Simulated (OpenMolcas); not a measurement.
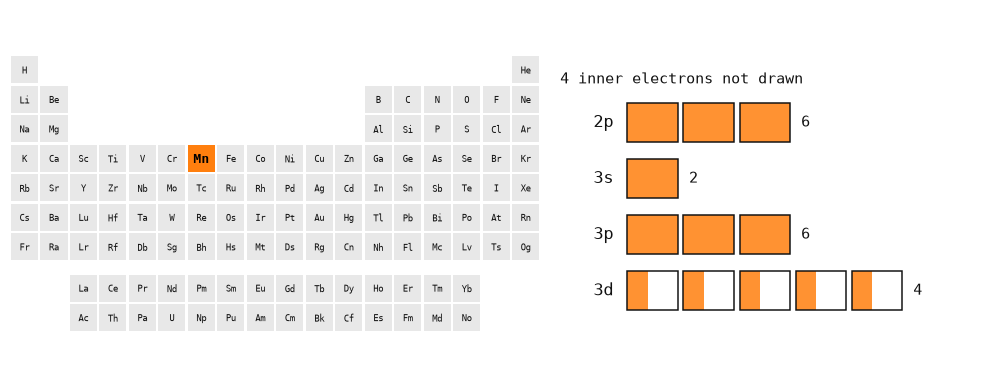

Left, the place of manganese in the periodic table; right, the outer shells of the leading configuration of the lowest level: a box for each of the 2l + 1 orbitals, shaded by the share of the shell that is filled, with the electron count at the right.

Mn³⁺: multiconfigurational calculation (part 1 of 2)

System: Mn³⁺, among 6 point charges of −2 e at 1.79 Å, octahedron (Oh), whose field is part of the energies.
Method: state-averaged CASSCF, active space 4 electrons in the shell 3d, basis ANO-RCC-VDZP, DKH2 scalar Hamiltonian, spin-orbit coupling by RASSI with atomic mean-field integrals (OpenMolcas).

## Input
```
&GATEWAY
Coord
1

Mn 0.0 0.0 0.0
Basis=ANO-RCC-VDZP
Group=XYZ
NoMove
AngMom=0.0 0.0 0.0
AMFI
XField
3 Angstrom 0
1.790000 0.000000 0.000000 -2.000000
0.000000 1.790000 0.000000 -2.000000
0.000000 0.000000 1.790000 -2.000000
&SEWARD
&RASSCF
FileOrb=start.orb
Symmetry=1
Spin=5
nActEl=4 0 0
Inactive=3 6
Ras2=5 0
CIRoot=5 5 1
SDav=5
CIMx=300
Iter=120 100
PrWF=0.3
OrbListing=Nothing
MaxOrb=0
>>> COPY $Project.JobIph JOB001
&RASSCF
FileOrb=start.orb
Symmetry=1
Spin=3
nActEl=4 0 0
Inactive=3 6
Ras2=5 0
CIRoot=45 45 1
SDav=45
CIMx=300
Iter=120 100
PrWF=0.3
OrbListing=Nothing
MaxOrb=0
>>> COPY $Project.JobIph JOB002
&RASSCF
FileOrb=start.orb
Symmetry=1
Spin=1
nActEl=4 0 0
Inactive=3 6
Ras2=5 0
CIRoot=50 50 1
SDav=50
CIMx=300
Iter=120 100
PrWF=0.3
OrbListing=Nothing
MaxOrb=0
>>> COPY $Project.JobIph JOB003
&RASSI
NrOfJobIphs=3 5 45 50
1 2 3 4 5
1 2 3 4 5 6 7 8 9 10 11 12 13 14 15 16 17 18 19 20 21 22 23 24 25 26 27
28 29 30 31 32 33 34 35 36 37 38 39 40 41 42 43 44 45
1 2 3 4 5 6 7 8 9 10 11 12 13 14 15 16 17 18 19 20 21 22 23 24 25 26 27
28 29 30 31 32 33 34 35 36 37 38 39 40 41 42 43 44 45 46 47 48 49 50
IphNames
JOB001
JOB002
JOB003
EJob
SpinOrbit
DIPRint=1.0
SOCoupling=1000.0
Subsets=2
Property=9
'ANGMOM' 1 'ANGMOM' 2 'ANGMOM' 3 'MLTPL  1' 1 'MLTPL  1' 2 'MLTPL  1' 3
'AMFI' 1 'AMFI' 2 'AMFI' 3
SOProperty=3
'ANGMOM' 1 'ANGMOM' 2 'ANGMOM' 3
```

The file start.orb holds starting orbitals from an earlier step. A driver script formed the levels outside the program, from RASSI's spin-orbit matrix and the active-space energies, averaged over the components of each term or state.

Hardware: 1 thread of Arm Neoverse V1, 24 GiB of memory available, shared host.

Command:
```bash
OMP_NUM_THREADS=1 MOLCAS_MEM=1689 MOLCAS_PROJECT=a pymolcas a.inp > a.log  # once for each step of the input, in one work folder
```

## The program's output (extracts)
```
--- SEWARD ---
Basis set label: MN.ANO-RCC...5S4P2D1F.

      Electronic valence basis set:
      ------------------
      Associated Effective Charge  25.000000 au
      Associated Actual Charge     25.000000 au
      Nuclear Model: Point charge

      Shell  nPrim  nBasis  Cartesian Spherical Contaminant
         s      21       5        X
         p      15       4        X
         d      10       2                 X
         f       6       1                 X
                  Relativistic Douglas-Kroll-Hess integrals:
                    - DKH order of Hamiltonian: 2
                    - DKH order of Properties : 0
                  Atomic mean-field integrals
--- RASSCF ---
Wave function specifications:
      -----------------------------

      Number of closed shell electrons          18
      Number of electrons in active shells       4
      Max number of holes in RAS1 space          0
      Max nr of electrons in RAS3 space          0
      Number of inactive orbitals                9
      Number of active orbitals                  5
      Number of secondary orbitals              20
      Spin quantum number                      2.0
      State symmetry                             1
Orbital specifications:
      -----------------------

      Symmetry species                           1   2
                                                ag  au
      Frozen orbitals                            0   0
      Inactive orbitals                          3   6
      Active orbitals                            5   0
      RAS1 orbitals                              0   0
      RAS2 orbitals                              5   0
      RAS3 orbitals                              0   0
      Secondary orbitals                         7  13
      Deleted orbitals                           0   0
      Number of basis functions                 15  19
      Number of CSFs                             5
      Number of root(s) required                 5
      Iter CI   SX   CI       RASSCF       Energy    max ROT     max BLB   max BLB  Level Ln srch  Step   QN
          iter iter root      energy       change     param      element    value   shift minimum  type update
 Nr of preliminary CI iterations:   1
      Total energies have been shifted. Add                -1000.00 au
        1   1    6    0  -165.88215478    0.00E+00  -1.62E-01*   5  11 2 -3.34E-01*  0.35   0.00    SX    NO
        2   1    5    0  -166.04047368   -1.58E-01* -2.68E-02    4  10 2  1.77E-01*  0.59   0.00    SX    NO
        3   1    5    0  -166.05130981   -1.08E-02* -1.18E-02    6  12 2 -1.84E-02*  0.52   0.00    SX    NO
        4   1    5    0  -166.05196888   -6.59E-04* -1.85E-03    4  10 2  1.15E-02*  0.54   0.00    SX    NO
        5   1    4    0  -166.05201665   -4.78E-05* -7.14E-04    6  12 2 -1.35E-03*  0.54   0.85    QN   YES
        6   1    4    0  -166.05202014   -3.49E-06* -1.82E-04    8  15 1  2.25E-04*  0.54   1.13    QN   YES
        7   1    3    0  -166.05202025   -1.06E-07*  1.47E-05    5  11 2  3.24E-05   0.54   1.08    QN   YES
        8   1    3    0  -166.05202025   -1.21E-09  -8.49E-07    5   8 2 -3.66E-06   0.54   1.05    QN   YES
      Convergence after  8 iterations
        9   1    3    0  -166.05202025   -1.32E-11  -8.49E-07    6  12 2 -6.41E-07   0.54   1.05    QN   YES
      Natural orbitals and occupation numbers for root  1
      sym 1:   1.000000   1.000000   0.000000   1.000000   1.000000
      Natural orbitals and occupation numbers for root  2
      sym 1:   1.000000   1.000000   1.000000  -0.000000   1.000000
      Natural orbitals and occupation numbers for root  3
      sym 1:   1.000000   0.000000   1.000000   1.000000   1.000000
::    RASSCF root number  1 Total energy:  -1166.06853947
::    RASSCF root number  2 Total energy:  -1166.06853947
::    RASSCF root number  3 Total energy:  -1166.04100743
::    RASSCF root number  4 Total energy:  -1166.04100743
::    RASSCF root number  5 Total energy:  -1166.04100743
--- RASSCF ---
Wave function specifications:
      -----------------------------

      Number of closed shell electrons          18
      Number of electrons in active shells       4
      Max number of holes in RAS1 space          0
      Max nr of electrons in RAS3 space          0
      Number of inactive orbitals                9
      Number of active orbitals                  5
      Number of secondary orbitals              20
      Spin quantum number                      1.0
      State symmetry                             1
Orbital specifications:
      -----------------------

      Symmetry species                           1   2
                                                ag  au
      Frozen orbitals                            0   0
      Inactive orbitals                          3   6
      Active orbitals                            5   0
      RAS1 orbitals                              0   0
      RAS2 orbitals                              5   0
      RAS3 orbitals                              0   0
      Secondary orbitals                         7  13
      Deleted orbitals                           0   0
      Number of basis functions                 15  19
      Number of CSFs                            45
      Number of root(s) required                45
      Iter CI   SX   CI       RASSCF       Energy    max ROT     max BLB   max BLB  Level Ln srch  Step   QN
          iter iter root      energy       change     param      element    value   shift minimum  type update
 Nr of preliminary CI iterations:   1
      Total energies have been shifted. Add                -1000.00 au
        1   1    4    0  -165.88874404    0.00E+00  -1.41E-02    6  13 1 -1.78E-02*  0.53   0.00    SX    NO
        2   1    5    0  -165.88996150   -1.22E-03*  1.44E-03    5  10 2 -1.60E-02*  0.51   0.00    SX    NO
        3   1    4    0  -165.89005673   -9.52E-05* -1.17E-03    4  11 1 -1.47E-03*  0.51   0.00    SX    NO
        4   1    4    0  -165.89006460   -7.88E-06*  1.10E-04    5  10 2 -1.24E-03*  0.51   0.00    SX    NO
        5   1    4    0  -165.89006527   -6.66E-07* -1.11E-04    4  11 1 -1.28E-04*  0.51   1.06    QN   YES
        6   1    3    0  -165.89006533   -6.28E-08* -7.91E-06    4  11 1 -9.00E-06   0.51   1.06    QN   YES
        7   1    3    0  -165.89006533   -2.69E-10  -1.10E-06    6  13 1  1.51E-06   0.51   1.07    QN   YES
      Convergence after  7 iterations
        8   1    3    0  -165.89006533   -5.68E-12  -1.10E-06    6  13 1  3.97E-07   0.51   1.07    QN   YES
      Natural orbitals and occupation numbers for root  1
      sym 1:   1.797241   0.999875   0.046874   0.999872   0.156138
      Natural orbitals and occupation numbers for root  2
      sym 1:   1.000153   1.797615   0.046939   0.999497   0.155796
      Natural orbitals and occupation numbers for root  3
      sym 1:   1.797617   0.999498   0.155794   1.000151   0.046939
::    RASSCF root number  1 Total energy:  -1165.97949646
::    RASSCF root number  2 Total energy:  -1165.97949646
::    RASSCF root number  3 Total energy:  -1165.97949646
::    RASSCF root number  4 Total energy:  -1165.96007218
::    RASSCF root number  5 Total energy:  -1165.96007218
::    RASSCF root number  6 Total energy:  -1165.95585620
::    RASSCF root number  7 Total energy:  -1165.95585620
::    RASSCF root number  8 Total energy:  -1165.95585620
::    RASSCF root number  9 Total energy:  -1165.95321508
::    RASSCF root number 10 Total energy:  -1165.95321508
::    RASSCF root number 11 Total energy:  -1165.95321508
::    RASSCF root number 12 Total energy:  -1165.94426074
::    RASSCF root number 13 Total energy:  -1165.93750684
::    RASSCF root number 14 Total energy:  -1165.93137404
::    RASSCF root number 15 Total energy:  -1165.93137404
::    RASSCF root number 16 Total energy:  -1165.93137404
::    RASSCF root number 17 Total energy:  -1165.92560141
::    RASSCF root number 18 Total energy:  -1165.92560141
::    RASSCF root number 19 Total energy:  -1165.92560141
::    RASSCF root number 20 Total energy:  -1165.92350712
::    RASSCF root number 21 Total energy:  -1165.92350712
::    RASSCF root number 22 Total energy:  -1165.91615999
::    RASSCF root number 23 Total energy:  -1165.91615999
::    RASSCF root number 24 Total energy:  -1165.91615999
::    RASSCF root number 25 Total energy:  -1165.89836183
::    RASSCF root number 26 Total energy:  -1165.89836183
::    RASSCF root number 27 Total energy:  -1165.89836183
::    RASSCF root number 28 Total energy:  -1165.89773429
::    RASSCF root number 29 Total energy:  -1165.89773429
::    RASSCF root number 30 Total energy:  -1165.89773429
--- RASSCF ---
Wave function specifications:
      -----------------------------

      Number of closed shell electrons          18
      Number of electrons in active shells       4
      Max number of holes in RAS1 space          0
      Max nr of electrons in RAS3 space          0
      Number of inactive orbitals                9
      Number of active orbitals                  5
      Number of secondary orbitals              20
      Spin quantum number                      0.0
      State symmetry                             1
Orbital specifications:
      -----------------------

      Symmetry species                           1   2
                                                ag  au
      Frozen orbitals                            0   0
      Inactive orbitals                          3   6
      Active orbitals                            5   0
      RAS1 orbitals                              0   0
      RAS2 orbitals                              5   0
      RAS3 orbitals                              0   0
      Secondary orbitals                         7  13
      Deleted orbitals                           0   0
      Number of basis functions                 15  19
      Number of CSFs                            50
      Number of root(s) required                50
      Iter CI   SX   CI       RASSCF       Energy    max ROT     max BLB   max BLB  Level Ln srch  Step   QN
          iter iter root      energy       change     param      element    value   shift minimum  type update
 Nr of preliminary CI iterations:   1
      Total energies have been shifted. Add                -1000.00 au
        1   1    3    0  -165.80974967    0.00E+00  -5.96E-03    4  11 1 -7.46E-03*  0.51   0.00    SX    NO
        2   1    5    0  -165.81005451   -3.05E-04*  7.37E-04    4  11 2 -8.19E-03*  0.50   0.00    SX    NO
        3   1    4    0  -165.81007880   -2.43E-05* -5.00E-04    1  11 2 -6.67E-04*  0.50   0.00    SX    NO
        4   1    4    0  -165.81008082   -2.02E-06* -5.80E-05    4  11 2 -6.49E-04*  0.50   0.00    SX    NO
        5   1    4    0  -165.81008099   -1.70E-07*  4.33E-05    1  11 2 -5.51E-05   0.50   1.00    QN   YES
        6   1    3    0  -165.81008100   -1.57E-08*  5.07E-06    4  11 1 -5.71E-06   0.50   1.11    QN   YES
        7   1    2    0  -165.81008100   -1.57E-10   2.58E-07    4   8 2  4.92E-07   0.50   1.02    QN   YES
      Convergence after  7 iterations
        8   1    2    0  -165.81008100   -1.59E-12   2.58E-07    4  11 2  1.30E-07   0.50   1.02    QN   YES
      Natural orbitals and occupation numbers for root  1
      sym 1:   1.284867   1.761113   0.082933   0.749678   0.121410
      Natural orbitals and occupation numbers for root  2
      sym 1:   0.071842   0.912964   0.133271   1.808608   1.073316
      Natural orbitals and occupation numbers for root  3
      sym 1:   1.768345   1.066941   0.111291   0.922845   0.130577
::    RASSCF root number  1 Total energy:  -1165.92674969
::    RASSCF root number  2 Total energy:  -1165.92674969
::    RASSCF root number  3 Total energy:  -1165.92674969
::    RASSCF root number  4 Total energy:  -1165.92399519
::    RASSCF root number  5 Total energy:  -1165.92399519
::    RASSCF root number  6 Total energy:  -1165.90727932
::    RASSCF root number  7 Total energy:  -1165.90713026
::    RASSCF root number  8 Total energy:  -1165.90551228
::    RASSCF root number  9 Total energy:  -1165.90551228
::    RASSCF root number 10 Total energy:  -1165.90551228
::    RASSCF root number 11 Total energy:  -1165.89981330
::    RASSCF root number 12 Total energy:  -1165.89981330
::    RASSCF root number 13 Total energy:  -1165.89981330
::    RASSCF root number 14 Total energy:  -1165.87979881
::    RASSCF root number 15 Total energy:  -1165.87979881
::    RASSCF root number 16 Total energy:  -1165.87979881
::    RASSCF root number 17 Total energy:  -1165.87923278
::    RASSCF root number 18 Total energy:  -1165.87923278
::    RASSCF root number 19 Total energy:  -1165.86373641
::    RASSCF root number 20 Total energy:  -1165.86103746
::    RASSCF root number 21 Total energy:  -1165.86103746
::    RASSCF root number 22 Total energy:  -1165.85208335
::    RASSCF root number 23 Total energy:  -1165.85208335
::    RASSCF root number 24 Total energy:  -1165.85208335
::    RASSCF root number 25 Total energy:  -1165.83200074
::    RASSCF root number 26 Total energy:  -1165.83200074
::    RASSCF root number 27 Total energy:  -1165.83200074
::    RASSCF root number 28 Total energy:  -1165.82266707
::    RASSCF root number 29 Total energy:  -1165.81303749
::    RASSCF root number 30 Total energy:  -1165.81303749
```

(Continued in part 2.) Outcome of the run: converged.

Run time: the OpenMolcas run behind this needed 23 s of wall time on one thread of Arm Neoverse V1. The machine was shared, so the time is rough.
